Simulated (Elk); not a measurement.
# A series of single points on ScSi2

System: ScSi2 (3 atoms in the cell).
Method: Kohn-Sham DFT of a periodic cell, PBE, APW+lo with extra local orbitals, no spin polarisation (Elk 11.2.3 (patched build)).

The 7 runs differ only in the geometry, by an even scaling of the cell at fixed fractional positions. The structure derives from an entry of the Crystallography Open Database.

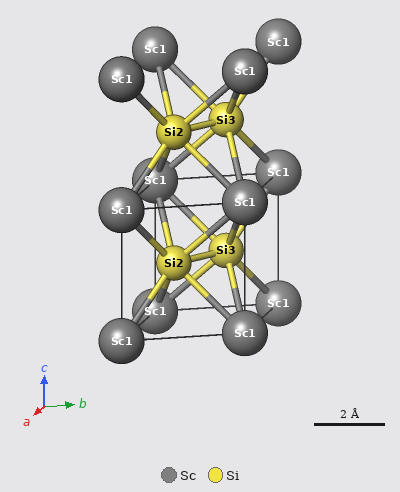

Figure 1. The structure of run 4 (ball-and-stick view of the cell of the calculation, repeated 1 × 1 × 2, seen slightly off an axis; atoms are numbered from 1 in the order of the input).

### Input file (elk.in) of run 4
```
tasks
  0

xctype
  20

rgkmax
  8.0

gmaxvr
  16.0

lmaxapw
  10

lmaxo
  8

nrmtscf
  1.5

nxlo
  2

lorbcnd
  .true.

nempty
  8

epspot
  1e-06

epsengy
  1e-05

maxscl
  120

stype
  3

swidth
  0.001837466

tforce
  .true.

sppath
  './'

avec
  6.91639761613 0.00000000000 0.00000000000
  -3.45819880807 5.98977603834 0.00000000000
  0.00000000000 0.00000000000 7.31324010230

atoms
  2
  'Sc.in'
  1
  0.0000000000 0.0000000000 0.0000000000   0.000 0.000 0.000
  'Si.in'
  2
  0.6666666667 0.3333333333 0.5000000000   0.000 0.000 0.000
  0.3333333333 0.6666666667 0.5000000000   0.000 0.000 0.000

ngridk
  8 8 7
```

### Species file Sc.in of run 4
```
 'Sc'                                       : spsymb
 'scandium'                                 : spname
  -21.0000                                  : spzn
   81949.61073                              : spmass
  0.436436E-06    2.0300    47.5162    500    : rminsp, rmt, rmaxsp, nrmt
   9                                        : nstsp
   1   0   1   2.00000  T                   : nsp, lsp, ksp, occsp, spcore
   2   0   1   2.00000  T
   2   1   1   2.00000  T
   2   1   2   4.00000  T
   3   0   1   2.00000  F
   3   1   1   2.00000  F
   3   1   2   4.00000  F
   3   2   2   1.00000  F
   4   0   1   2.00000  F
   1                                        : apword
    0.1500   0  F                           : apwe0, apwdm, apwve
   0                                        : nlx
   5                                        : nlorb
   0   2                                    : lorbl, lorbord
    0.1500   0  F                           : lorbe0, lorbdm, lorbve
    0.1500   1  F
   1   2                                    : lorbl, lorbord
    0.1500   0  F                           : lorbe0, lorbdm, lorbve
    0.1500   1  F
   2   2                                    : lorbl, lorbord
    0.1500   0  F                           : lorbe0, lorbdm, lorbve
    0.1500   1  F
   0   2                                    : lorbl, lorbord
    0.1500   0  F                           : lorbe0, lorbdm, lorbve
   -2.0100   0  T
   1   2                                    : lorbl, lorbord
    0.1500   0  F                           : lorbe0, lorbdm, lorbve
   -1.2267   0  T
```

### Species file Si.in of run 4
```
 'Si'                                       : spsymb
 'silicon'                                  : spname
  -14.0000                                  : spzn
   51196.73458                              : spmass
  0.534522E-06    1.8600    46.0261    400    : rminsp, rmt, rmaxsp, nrmt
   7                                        : nstsp
   1   0   1   2.00000  T                   : nsp, lsp, ksp, occsp, spcore
   2   0   1   2.00000  T
   2   1   1   2.00000  T
   2   1   2   4.00000  T
   3   0   1   2.00000  F
   3   1   1   1.00000  F
   3   1   2   1.00000  F
   1                                        : apword
    0.1500   0  F                           : apwe0, apwdm, apwve
   0                                        : nlx
   2                                        : nlorb
   0   2                                    : lorbl, lorbord
    0.1500   0  F                           : lorbe0, lorbdm, lorbve
    0.1500   1  F
   1   2                                    : lorbl, lorbord
    0.1500   0  F                           : lorbe0, lorbdm, lorbve
    0.1500   1  F
```

Command:
```bash
OMP_NUM_THREADS=4 elk
```

Run 5 has the same physical settings and fractional positions; its lattice vectors (Å) are:
```
   3.684239    0.000000    0.000000
  -1.842120    3.190645    0.000000
   0.000000    0.000000    3.895630
```

### Results, with one run withheld

```tsv
run	volume per atom (Å³)	free energy per atom, from the lowest run given (meV)
1	14.067	288.57
2	14.367	220.81
3	14.666	161.86
4	14.965	110.98
5	15.265	?
6	15.564	30.62
7	15.863	0.00
```

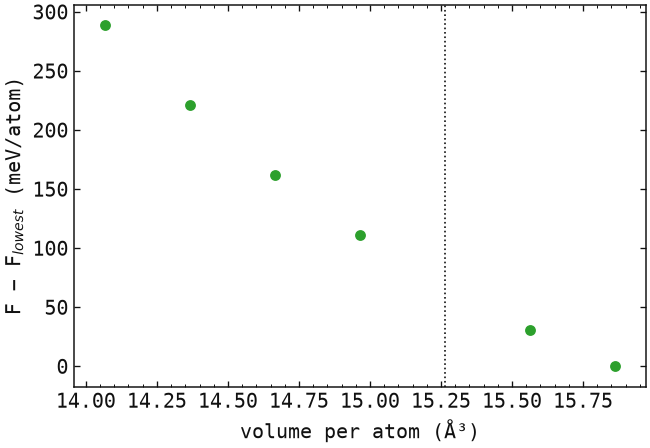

Figure 2. Free energy per atom of the runs given; the dotted line marks run 5.

What should run 5 give?

A cubic polynomial in V^(−2/3) (the Birch–Murnaghan form), fitted to the 6 runs given, misses them by at most 0.05 meV per atom. With x = V^(−2/3) − 0.16520 Å⁻², it reads F = 122.55 + 22108 x + 5.9869e+05 x² − 5.8322e+05 x³ (meV per atom). At run 5 it gives 67.34 meV per atom, and the run itself gives 67.46. The fit has no minimum inside this range.

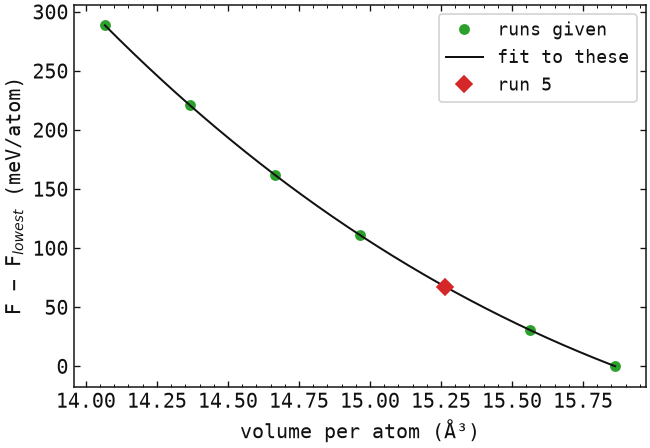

Figure 3. The fit and the withheld run.

### End of the output (run 5)
```
[...]
  species : 2 (Si)
   atom 1                    :    11.59348373     (  0.7792635493E-02)
   atom 2                    :    11.59348373     (  0.7792635493E-02)
 total in muffin-tins        :    41.76804225
 total calculated charge     :    48.98441896
 total charge                :    49.00000000
 error                       :   0.1558103699E-01

┌──────────────────────────────┐
│ Self-consistent loop stopped │
└──────────────────────────────┘

Warning : core states of species 2 leak from the muffin-tin :   0.7792635493E-02

Wrote STATE.OUT

Warning : forces can be off the total's slope at a low rgkmax or by a GGA

Forces :
 species :    1 (Sc)
  atom :    1
   Hellmann-Feynman          :     0.00000000    0.00000000    0.00000000
   IBS                       :    -0.00000000    0.00000000    0.00000000
   total force               :     0.00000000    0.00000000    0.00000000
   total magnitude           :     0.00000000
 species :    2 (Si)
  atom :    1
   Hellmann-Feynman          :     0.00000000    0.00000000    0.00000000
   IBS                       :    -0.00000000   -0.00000000    0.00000000
   total force               :     0.00000000   -0.00000000    0.00000000
   total magnitude           :     0.00000000
  atom :    2
   Hellmann-Feynman          :    -0.00000000   -0.00000000    0.00000000
   IBS                       :     0.00000000    0.00000000    0.00000000
   total force               :    -0.00000000    0.00000000    0.00000000
   total magnitude           :     0.00000000
```

Warnings of the run: core states of species 2 leak from the muffin-tin; forces can be off the total's slope: 2 to 8 per cent in diamond at rgkmax 7 and under, 4e-4 Ha/bohr in iron by PBE: check them with a larger rgkmax.

Time and hardware: 7 timed runs behind this (PBE equation of state; inputs of 3 atoms) took 34 to 41 s of wall time each (median 39 s), on 4 threads of Arm Neoverse V1. The hosts were shared with other jobs.
